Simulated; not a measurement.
# Refractive index and extinction of SnS

SnS (space group Pnma, No. 62); a = 11.200 Å, b = 3.987 Å and c = 4.334 Å. The program computed the response with PBE, for independent particles, on a mesh of 4 × 8 × 6 k-points with the bands interpolated in between, with Gaussian lines of 0.17 eV full width. The curves follow from the dielectric function for the field along the crystal's 11.20 Å period.

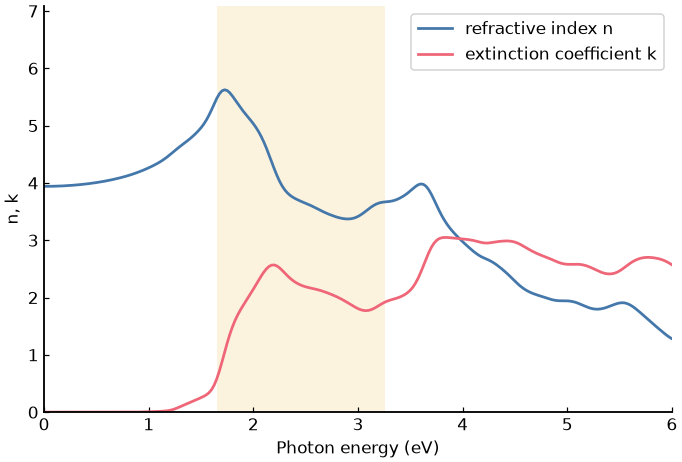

n is largest at 1.7 eV, with 5.62. Past its maximum n falls steeply while k is large: the anomalous dispersion of a strong absorption band. Visible light is shaded.

Local fields are left out. The gap of PBE is as a rule too small: direct transitions that show just above it here may need more energy in the real crystal. Spin–orbit coupling, sizeable for Sn, isn't included.

Run time: 2 min on 4 threads of Arm Neoverse V1, shared host (SCF, optical response and bands, PBE, SnS, 8 atoms, k-mesh 2×6×5, cutoff 420 eV, dense mesh 4×8×6).
